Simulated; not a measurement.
**V2O5: further runs on a relaxed guess**

This session takes a relaxed cell of V2O5 and sets out to compute bands, density of states and charges, tighten the relaxation, compute its phonons and get the carriers' masses.

Program: an electronic-structure code. Level of theory: DFT PBE, scalar-relativistic, plane waves, PAW. These are calculated values, not measurements.

1 further run of the same task is left out (set aside as unsound or not needed).

### Step 1. The starting structure

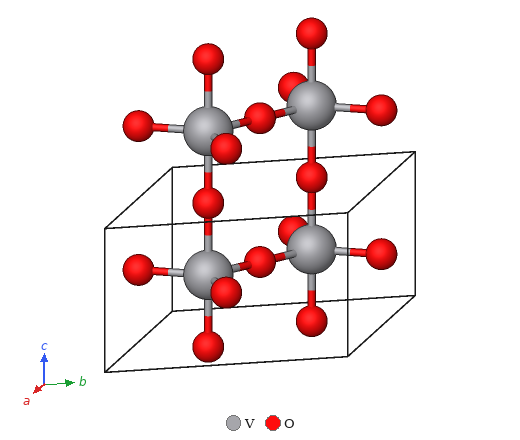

The starting structure, seen slightly off an axis (vanadium grey, oxygen red). 1×1×2 cells are drawn. Atoms on the faces are drawn again on the opposite ones.

Structure file:

```cif
data_structure
_symmetry_space_group_name_H-M 'P6/mmm'
_symmetry_Int_Tables_number 191
_cell_length_a 6.1653
_cell_length_b 6.1653
_cell_length_c 3.6552
_cell_angle_alpha 90.000
_cell_angle_beta 90.000
_cell_angle_gamma 120.000
_cell_volume 120.32
loop_
_atom_site_label
_atom_site_type_symbol
_atom_site_symmetry_multiplicity
_atom_site_Wyckoff_symbol
_atom_site_fract_x
_atom_site_fract_y
_atom_site_fract_z
_atom_site_occupancy
V1 V 2 d 0.33333 0.66667 0.50000 1
O1 O 2 c 0.33333 0.66667 0.00000 1
O2 O 3 g 0.00000 0.50000 0.50000 1
```

It is the end of an earlier relaxation with the same method, from a generated guess; it is a trial structure. At a tolerance of 0.02 Å it has space group P6/mmm (No. 191); it has 17.19 Å³/atom, an uncorrected energy of -2.14 eV/atom over the elements.

### Step 2. Electronic structure at the relaxed geometry

input.yaml reads:

```yaml
crystal:
  lattice:
    - [6.1653430023, 0.0, 0.0]
    - [-3.0826715012, 5.339343663, 0.0]
    - [0.0, 0.0, 3.6551525381]
  atoms:
    - { symbol: V, position: [0.3333333333, 0.6666666667, 0.5] }
    - { symbol: V, position: [0.6666666667, 0.3333333333, 0.5] }
    - { symbol: O, position: [0.3333333333, 0.6666666667, 0.0] }
    - { symbol: O, position: [0.0, 0.5, 0.5] }
    - { symbol: O, position: [0.5, 0.5, 0.5] }
    - { symbol: O, position: [0.5, 0.0, 0.5] }
    - { symbol: O, position: [0.6666666667, 0.3333333333, 0.0] }
basis:
  ecutwfc: 420
kpoints:
  mp_grid: { grid: [6, 6, 10] }
  band_path:
    path:
      - [[0.0, 0.0, 0.0], [0.5, 0.0, 0.0], [0.33333333, 0.33333333, 0.0], [0.0, 0.0, 0.0], [0.0, 0.0, 0.5], [0.5, 0.0, 0.5], [0.33333333, 0.33333333, 0.5], [0.0, 0.0, 0.5]]
      - [[0.5, 0.0, 0.5], [0.5, 0.0, 0.0]]
      - [[0.33333333, 0.33333333, 0.5], [0.33333333, 0.33333333, 0.0]]
    npoints: 14
hamiltonian:
  xc: pbe
scf:
  occupations: { method: gaussian, width: 0.01 }
  n_extra_bands: 17
output:
  forces: true
  stress: true
  eigenvalues: true
  populations: true
  dos: { projected: true, de: 0.02, nscf_kmesh: { grid: [8, 8, 12] } }
  bader: true
  write_density: true
  write_potential: true
  elf: true
  volumetric_format: npy
```

Command:

```console
dft run input.yaml --threads 1 --pin off --max-ram 2560MiB --backend cpu --events-out ev --progress --plain --runs-dir out
```

The program printed:

```text
Warning: RAYON_NUM_THREADS=1 ignored (pool sized by the plan → 1); use --threads N
scf.n_extra_bands = 17 over 28 filled bands (N_el = 56.0): the run solves 45 bands
Engine: dft, aarch64-unknown-linux-gnu
Pseudopotentials: kind: paw
Pseudopotential: V, paw, valence charge 13, recommended cutoff 420 eV (normal), V.paw
Pseudopotential: O, paw, valence charge 6, recommended cutoff 420 eV (normal), O.paw
Functional definition: PBE
  parameter kappa = 0.804
  parameter beta = 0.06672455060314922
  exchange = pbe_x(kappa = kappa, mu = beta*pi^2/3)
  correlation = pbe_c(beta = beta)
Crystal: 7 atoms, lattice volume = 120.324 Å³
Basis set: ecut = 420 eV, 2311 PW (Γ), exchange–correlation on 90×90×50 points (8 copies of the dense FFT grid, shifted against one another)
Bands: 45, of which v1, the nominal top of the filled ones, is band 28 counted from 1 (27 counted from 0)
Symmetry: 24 space group operations
Space group: P6/mmm (ITA 191), of the structure as read, at distance tolerance 4.9e-5 Å
k-points: 42 of 360
Non-local potential: V, projectors of the file, l = 0: 3, l = 1: 2, l = 2: 3, l = 3: 1
Non-local potential: O, projectors of the file, l = 0: 2, l = 1: 2, l = 2: 1
PAW form: soft (Blöchl's): semilocal exchange-correlation on the pseudo side does not see the compensation charge
PAW one-centre angular grid: V, 590 points (default); XC on 64 Gauss nodes
PAW one-centre angular grid: O, 110 points (default); XC on 64 Gauss nodes
Initial density: superposition of atomic densities (neutral atoms: chi_scale 0, normalization atom), corrected by the library's trained network
Initial wavefunctions: pseudopotential atomic-orbital guess
Functional: x = pbe(κ = 0.804, μ = 0.2195149727645171), c = pbe(β = 0.06672455060314922)
SCF iter   1: F=—  HF=-8664.645752 eV  |F-HF|=—  |Δ(HF+E_count)|=         —  Δρ=9.59e-3  dr2=9.54e-2  ethr=1.77e-3  ⟨swp⟩=6.0  Hψ=7194  notcnv=0  defer=220
preconditioner: auto → Resta (q_TF=auto, 2.402 Å⁻¹)  ε∞=3.7  [insulator: Δε(μ)=0.292 eV  Ē_g=13.107 eV  σ=0.010 eV  W_gap=1.00  n_scr=32 (ndim 8)  ℏωp=21.4 eV  f_vac=0.355  D(μ)=0.00/eV (n_scr^D=0)  ε∞_Penn≈3.7  vacuum switching on, ρ_ref=1.2e-2 e/Å³]
SCF iter   2: F=—  HF=-8664.664420 eV  |F-HF|=—  |Δ(HF+E_count)|=   1.87e-2  Δρ=1.49e-2  dr2=2.63e-1  ethr=1.70e-4  ⟨swp⟩=2.5  Hψ=3365  notcnv=0  defer=398
preconditioner: auto → LDOS  [metal: Δε(μ)=0.002 eV  Ē_g=12.972 eV  σ=0.010 eV  W_gap=0.11  n_scr=32 (ndim 8)  ℏωp=21.4 eV  f_vac=0.356  D(μ)=5.87/eV (n_scr^D=56)  β→1.0]
SCF iter   3: F=—  HF=-8664.642907 eV  |F-HF|=—  |Δ(HF+E_count)|=   2.15e-2  Δρ=1.96e-3  dr2=4.27e-3  ethr=1.70e-4  ⟨swp⟩=2.0  Hψ=2438  notcnv=0  defer=398
SCF iter   4: F=—  HF=-8664.642374 eV  |F-HF|=—  |Δ(HF+E_count)|=   5.33e-4  Δρ=8.01e-4  dr2=6.72e-4  ethr=7.62e-6  ⟨swp⟩=2.0  Hψ=2450  notcnv=0  defer=398
SCF iter   5: F=—  HF=-8664.642284 eV  |F-HF|=—  |Δ(HF+E_count)|=   8.96e-5  Δρ=1.11e-4  dr2=1.44e-5  ethr=1.20e-6  ⟨swp⟩=2.0  Hψ=2183  notcnv=0  defer=398
SCF iter   6: F=—  HF=-8664.643010 eV  |F-HF|=—  |Δ(HF+E_count)|=   7.26e-4  Δρ=2.02e-5  dr2=1.30e-7  ethr=2.57e-8  ⟨swp⟩=2.0  Hψ=2528  notcnv=0  defer=398
SCF iter   7: F=-8664.643010 eV  HF=-8664.643010 eV  |F-HF|=1.05e-9  |Δ(HF+E_count)|=   2.20e-7  Δρ=6.53e-6  dr2=1.97e-8  ethr=1.79e-10  ⟨swp⟩=14.0  Hψ=11648  notcnv=0
SCF 1 converged in 7 iterations: F = -8664.643010 eV  dr2 = 1.97e-8
NSCF: frozen V_eff on 129 k-points
NSCF: frozen V_eff on 70 k-points
WARN: The output density's exchange-correlation potential varies sharply where the density is thin. Do not read a vacuum level from v_tot or v_xc, or from such a field of the output density. On a cell that repeats whose density bears no net charge and no dipole along the vacuum's axis use v_es (v_loc + v_h of the components); under efield.dipole_correction with no amplitude use v_es + v_field, which holds any external_charges[].barrier, or the levels of the report's work_function block, which leave it out; under a non-zero efield.amplitude the vacuum is tilted and has no level; on a cell that repeats and bears such a dipole with no correction it is tilted too, and efield.dipole_correction with no amplitude gives each side of its ramp a level where efield: is served; in a cell that repeats whose density bears a net charge (total_charge, or a fill off its count) it is curved and has none; of a slab under crystal.periodic whose density bears no net charge use v_es, which has a level on each side, short of where the two are joined; of another it falls or rises all the way out and has none; of a slab beside external_charges read slab_vacuum_level instead, which it has where they leave it neutral. The grid or the basis barely resolves most such structure, and the values can differ between equally converged runs; as a rule a tighter scf.convergence.dr2_threshold does not remove it. Where the density itself ripples (under the LDA too) a higher basis.ecutwfc lessens it. The files hold the spikes' plane waves up to the density's cutoff. Files: v_tot_of_output_density and the like, and their columns of v_z.tsv (output.write_potential); v_xc_of_output_density and the like, and their columns of v_comp_z.tsv (output.write_potential_components). Measured: with its Gaussian average of σ = 0.25 Å subtracted twice, the exchange-correlation potential is over 0.1 eV at 775 of the grid points where the equally averaged density (valence and model cores) is under 1e-3 e/Å³, and 2.43 eV at the most among them, at an averaged density of 5.4e-4 e/Å³. The input density's (outcome.potential() and, of a run that writes arrays, v_tot and v_xc) is over 0.1 eV, so measured, at 793 points of its own thin density, 2.45 eV at the most. See output.write_potential in the manual, Limitations
SCF converged after 7 iterations
Free energy (F): -8664.643010 eV
Harris-Foulkes:  -8664.643010 eV  (|F-HF|=1.05e-9)
Internal energy: -8664.643010 eV  (E = F + TS)
E sigma→0 (E₀):  -8664.643010 eV
Fermi energy:    2.403340 eV
--- Per-component energies (eV) ---
  E_band       = -872.971008
  E_kinetic    = 1540.494602
  E_local      = -7531.960365  (includes V_loc(G=0)·N_el)
  E_nonlocal   = 134.203862
  E_hartree    = 3169.748195
  E_xc         = -626.569615
  E_vxc        = -796.833251  (∫ρ·V_xc dr)
  E_paw        = -3005.908431  (= ΣΔE_a)
  E_vpaw       = -558.378118  (= ΣTr[D̂ρ^β])
  E_aug_tail   = 0.012668  (compensation charges beyond the density's cutoff)
  E_ewald      = -2344.663927
  E_smearing   = -0.000000  (= −TS)
  E_closure    = -0.000000  (closes the sum)
  Σ components = -8664.643010   (vs F -8664.643010, Δ=0.00e0)
--- Forces (eV/Å), atoms counted from 1 ---
  atom   1  V     -0.00000000     0.00000000    -0.00000000
  atom   2  V      0.00000000    -0.00000000     0.00000000
  atom   3  O     -0.00000000     0.00000000    -0.00000000
  atom   4  O     -0.00000000     0.00000000     0.00000000
  atom   5  O     -0.00000000     0.00000000     0.00000000
  atom   6  O      0.00000000     0.00000000     0.00000000
  atom   7  O      0.00000000    -0.00000000     0.00000000
  max |Σ_I F_I| component: 1.50e-17 eV/Å
--- Stress (GPa, compression-positive) ---
        0.000186       0.000000      -0.000000
        0.000000       0.000186       0.000000
       -0.000000       0.000000      -0.006171
  P = ⅓ Tr σ = -0.0019 GPa (-0.019 kbar)
--- Band table (eV; the first three rows and the last of 42) ---
  k-point 0: bands = ["-63.0209", "-63.0189", "-36.9674", "-36.9674", "-36.9154", "-36.9154", "-36.7126", "-36.7063", "-15.9180", "-15.0291", "-15.0291", "-14.9069", "-14.6302", "-3.2713", "-3.0625", "-3.0625", "-1.0564", "-1.0564", "-1.0552", "-0.9608", "-0.9608", "0.2032", "0.4543", "0.5257", "0.5257", "1.4893", "1.4893", "1.8005", "2.4866", "2.4866", "3.2921", "3.2921", "4.6510", "4.6510", "4.9441", "6.4720", "7.1658", "7.1658", "7.4724", "12.3786", "12.3786", "14.3530", "14.3704", "14.3704", "16.1884"]
  k-point 1: bands = ["-63.0209", "-63.0188", "-36.9671", "-36.9671", "-36.9152", "-36.9152", "-36.7174", "-36.7111", "-15.8781", "-15.0246", "-15.0246", "-14.8270", "-14.5926", "-3.2707", "-3.0587", "-3.0587", "-1.2818", "-1.2818", "-1.2549", "-1.0425", "-1.0425", "-0.2425", "0.4581", "0.8673", "0.8673", "1.0944", "1.0944", "1.4149", "2.9348", "2.9348", "3.2853", "3.2853", "4.6866", "4.6866", "5.3941", "6.9230", "7.1608", "7.1608", "7.6394", "12.4203", "12.4203", "14.4293", "14.4450", "14.4450", "16.0072"]
  k-point 2: bands = ["-63.0206", "-63.0186", "-36.9663", "-36.9663", "-36.9145", "-36.9145", "-36.7301", "-36.7235", "-15.7798", "-15.0127", "-15.0127", "-14.6091", "-14.4806", "-3.2713", "-3.0483", "-3.0483", "-1.8279", "-1.8279", "-1.8234", "-1.2271", "-1.0008", "-1.0008", "0.4684", "0.5135", "0.5135", "0.7928", "1.4528", "1.4528", "3.2627", "3.2627", "3.6564", "3.6564", "4.8074", "4.8074", "6.2133", "7.1450", "7.1450", "7.9167", "8.1227", "12.5433", "12.5433", "14.0744", "14.6550", "14.6550", "15.4090"]
  k-point 41: bands = ["-63.0191", "-63.0191", "-36.9674", "-36.9386", "-36.9386", "-36.9097", "-36.7594", "-36.7594", "-15.2845", "-15.2845", "-14.9832", "-14.0225", "-14.0225", "-3.4232", "-3.4232", "-2.9451", "-2.9451", "-2.7490", "-2.6287", "-2.0718", "-2.0718", "-1.4284", "-0.6533", "-0.3813", "-0.3813", "1.5788", "1.5788", "2.2661", "4.9798", "5.0528", "5.0528", "5.0735", "5.0735", "5.2185", "5.3250", "5.3277", "9.0744", "9.0744", "10.8471", "11.2779", "13.1338", "13.1338", "13.1900", "13.1900", "15.8544"]
--- Löwdin populations: 7 sites ---
  site symbol       q [e]
     0      V     11.5650
     1      V     11.5650
     2      O      6.5521
     3      O      6.5288
     4      O      6.5288
     5      O      6.5288
     6      O      6.5521
  spilling = 0.003204 (of n_electrons = 56.000000)
--- Bader charges: 7 sites ---
  site symbol  charge [e]  shift [e]
     0      V      2.2708     0.0088
     1      V      2.2708     0.0088
     2      O     -0.8961     0.0027
     3      O     -0.9165     0.0041
     4      O     -0.9165     0.0041
     5      O     -0.9165     0.0041
     6      O     -0.8961     0.0027
  estimated error of the sums over rays = 7.4e-4 e
```

Wall time 1.7 min (1 thread of Arm Neoverse V1, shared host); peak memory 0.61 GiB.

Per atom:

```csv
atom,Löwdin electrons,Bader charge (e),Bader volume (Å³)
V1,11.56,+2.27,7.4
V2,11.56,+2.27,7.4
O3,6.55,-0.90,15.3
O4,6.53,-0.92,16.4
O5,6.53,-0.92,16.4
O6,6.53,-0.92,16.4
O7,6.55,-0.90,15.3
```

The Löwdin counts miss 0.18 of the 56 electrons, which the atomic orbitals do not span, so they are no charges.

From bands.tsv, the levels nearest the gap at the path's corners, in eV from the valence-band top:

```tsv
point	band 25	band 26	band 27	band 28	band 29	band 30	band 31	band 32
Γ	-1.79	-0.83	-0.83	-0.52	0.17	0.17	0.97	0.97
M	-1.48	-1.35	-1.29	-1.01	0.19	1.21	1.79	1.87
K	-1.49	-1.38	-1.22	-1.22	0.20	1.52	1.52	2.31
Γ	-1.79	-0.83	-0.83	-0.52	0.17	0.17	0.97	0.97
A	-2.29	-1.83	0.00	0.00	0.85	0.85	2.65	2.65
L	-2.26	-1.06	-0.49	-0.03	2.04	2.39	2.66	2.71
H	-2.70	-0.74	-0.74	-0.05	2.66	2.73	2.73	2.75
A	-2.29	-1.83	0.00	0.00	0.85	0.85	2.65	2.65
L	-2.26	-1.06	-0.49	-0.03	2.04	2.39	2.66	2.71
M	-1.48	-1.35	-1.29	-1.01	0.19	1.21	1.79	1.87
H	-2.70	-0.74	-0.74	-0.05	2.66	2.73	2.73	2.75
K	-1.49	-1.38	-1.22	-1.22	0.20	1.52	1.52	2.31
```

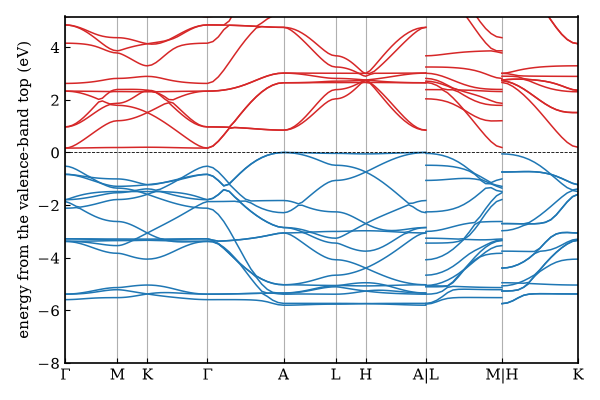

Bands along the path; filled bands blue, empty bands red. Deeper bands lie below the window drawn.

States per cell in windows of 1 eV, from dos.tsv and pdos.tsv (zero at the valence-band top):

| from | to | total | V 3d | O 2p |
| --- | --- | --- | --- | --- |
| -5 | -4 | 3.82 | 1.03 | 2.71 |
| -4 | -3 | 6.81 | 1.34 | 5.32 |
| -3 | -2 | 4.35 | 0.71 | 3.56 |
| -2 | -1 | 3.98 | 0.39 | 3.53 |
| -1 | 0 | 3.59 | 0.08 | 3.48 |
| 0 | 1 | 1.09 | 0.83 | 0.23 |
| 1 | 2 | 3.99 | 2.93 | 0.84 |
| 2 | 3 | 7.33 | 4.80 | 2.20 |
| 3 | 4 | 2.56 | 1.60 | 0.77 |
| 4 | 5 | 2.60 | 1.54 | 0.88 |
| 5 | 6 | 1.51 | 0.69 | 0.41 |

A further 33 or so states lie below the table's range.

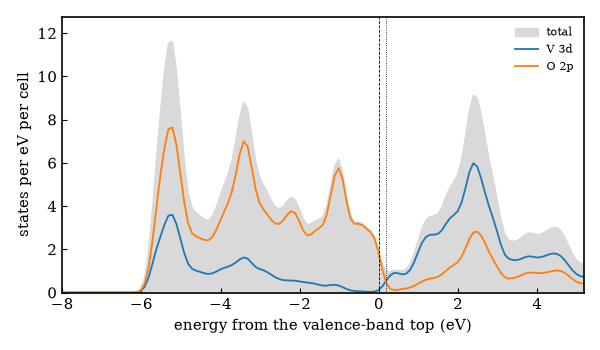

Total and projected density of states, smoothed over about 0.40 eV. The dotted line marks the lowest empty level found on the path.

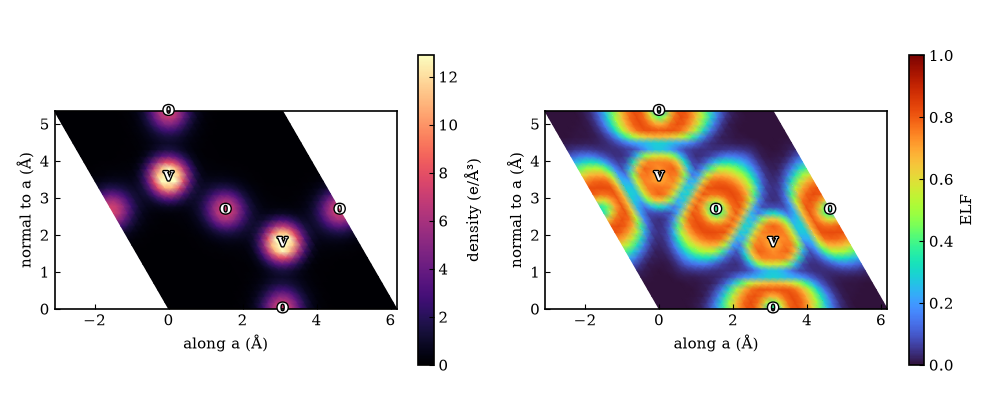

Density (left) and ELF (right) in a lattice plane of the grid's cell (edges 6.17 and 6.17 Å, at 0.500 of the third edge), which holds V and O. Only atoms in the plane are labelled; the density scale stops at 12.89 e/Å³. Both are smooth fields of the valence electrons: close to the nuclei they are not physical.

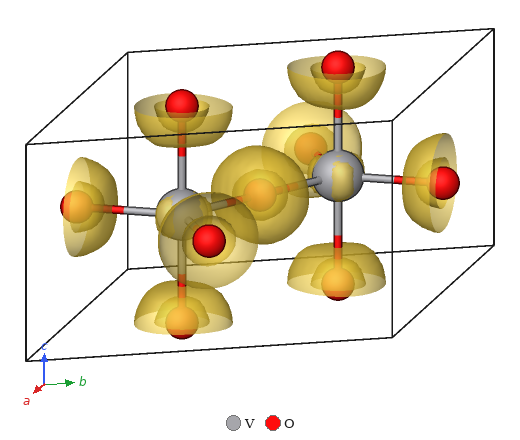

Surface of ELF = 0.77, drawn in one cell.

Outside the cores ELF peaks at 0.83 beside O, off the lines to its neighbours, 0.6 Å from O.

### Step 3. A stricter relaxation, on the response runs' mesh and smearing

input.yaml reads:

```yaml
crystal:
  lattice:
    - [6.1653430023, 0.0, 0.0]
    - [-3.0826715012, 5.339343663, 0.0]
    - [0.0, 0.0, 3.6551525381]
  atoms:
    - { symbol: V, position: [0.3333333333, 0.6666666667, 0.5] }
    - { symbol: V, position: [0.6666666667, 0.3333333333, 0.5] }
    - { symbol: O, position: [0.3333333333, 0.6666666667, 0.0] }
    - { symbol: O, position: [0.0, 0.5, 0.5] }
    - { symbol: O, position: [0.5, 0.5, 0.5] }
    - { symbol: O, position: [0.5, 0.0, 0.5] }
    - { symbol: O, position: [0.6666666667, 0.3333333333, 0.0] }
basis:
  ecutwfc: 420
kpoints:
  mp_grid: { grid: [6, 6, 10] }
hamiltonian:
  xc: pbe
scf:
  occupations: { method: gaussian, width: 0.01 }
output:
  forces: true
  stress: true
  eigenvalues: true
relax:
  adjacent_minimum: "off"
  f_tol: 0.001
  max_steps: 60
  cell: { stress_tol: 0.01 }
```

Command:

```console
dft run input.yaml --threads 1 --pin off --max-ram 2560MiB --backend cpu --events-out ev --progress --plain --runs-dir out
```

The program printed (excerpt; [...] marks lines left out):

```text
Warning: RAYON_NUM_THREADS=1 ignored (pool sized by the plan → 1); use --threads N
[...]
[... 4 set-up lines as earlier in the session ...]
[...]
Crystal: 7 atoms, lattice volume = 120.324 Å³
Basis set: ecut = 420 eV, 2311 PW (Γ), exchange–correlation on 90×90×50 points (8 copies of the dense FFT grid, shifted against one another)
Bands: 35, of which v1, the nominal top of the filled ones, is band 28 counted from 1 (27 counted from 0)
[... 2 set-up lines as earlier in the session ...]
k-points: 42 of 360
[...]
SCF iter   1: F=—  HF=-8664.645778 eV  |F-HF|=—  |Δ(HF+E_count)|=         —  Δρ=9.58e-3  dr2=9.53e-2  ethr=1.77e-3  ⟨swp⟩=5.3  Hψ=5660  notcnv=0
[...]
        0.000000       0.000147       0.000000
       -0.000000       0.000000      -0.006244
  P = ⅓ Tr σ = -0.0020 GPa (-0.020 kbar)
--- Band table (eV; the first three rows and the last of 42) ---
[...]
--- Relaxed structure (1 steps of the walk, 1 accepted, 1 SCFs on fresh bases) ---
  F+E_penalty+E_count = -8664.64301007 eV   max|allowed force component| = 2.776e-17 eV/Å   (the final SCF, on the basis selected at the relaxed cell)
  cell:  # Å, volume = 120.3235 Å³
    - [6.165343002278973, 2.886768349859417e-11, 0.0]
    - [-3.0826715011644863, 5.339343663003777, 0.0]
    - [0.0, 0.0, 3.6551525381]
  atoms:
    - { symbol: V, position: [0.3333333333333333, 0.6666666666666667, 0.5] }
    - { symbol: V, position: [0.6666666666666666, 0.33333333333333337, 0.5] }
    - { symbol: O, position: [0.3333333333333333, 0.6666666666666667, 0.0] }
    - { symbol: O, position: [0.0, 0.5000000000000001, 0.5] }
    - { symbol: O, position: [0.5, 0.5, 0.5] }
    - { symbol: O, position: [0.49999999999999994, 0.0, 0.5] }
    - { symbol: O, position: [0.6666666666666666, 0.33333333333333337, 0.0] }
```

Wall time 24 s (1 thread of Arm Neoverse V1, shared host); peak memory 0.45 GiB.

Step by step:

| step | energy from step 1 (eV/cell) | largest force component (eV/Å) | pressure (GPa) | volume (Å³) |
| --- | --- | --- | --- | --- |
| 1 | 0.0000 | 0.0000 | 0.00 | 120.32 |
| 2 | 0.0000 | 0.0000 | 0.00 | 120.32 |

Step 1 is the start. Step 2 repeats the geometry before it on a plane-wave basis chosen anew for that cell, so its energy need not be comparable with the rows above.

|  | before | after | change |
| --- | --- | --- | --- |
| a (Å) | 6.165 | 6.165 | 0.0 % |
| b (Å) | 6.165 | 6.165 | 0.0 % |
| c (Å) | 3.655 | 3.655 | 0.0 % |
| volume (Å³/atom) | 17.19 | 17.19 | 0.0 % |
| shortest distance (Å) | 1.780 | 1.780 | 0.0 % |
| space group (0.01 Å) | P6/mmm | P6/mmm | same |

The run keeps the 24 symmetry operations of the start, so it could not have lowered the symmetry.

(Part 1 of 2 ends here.)
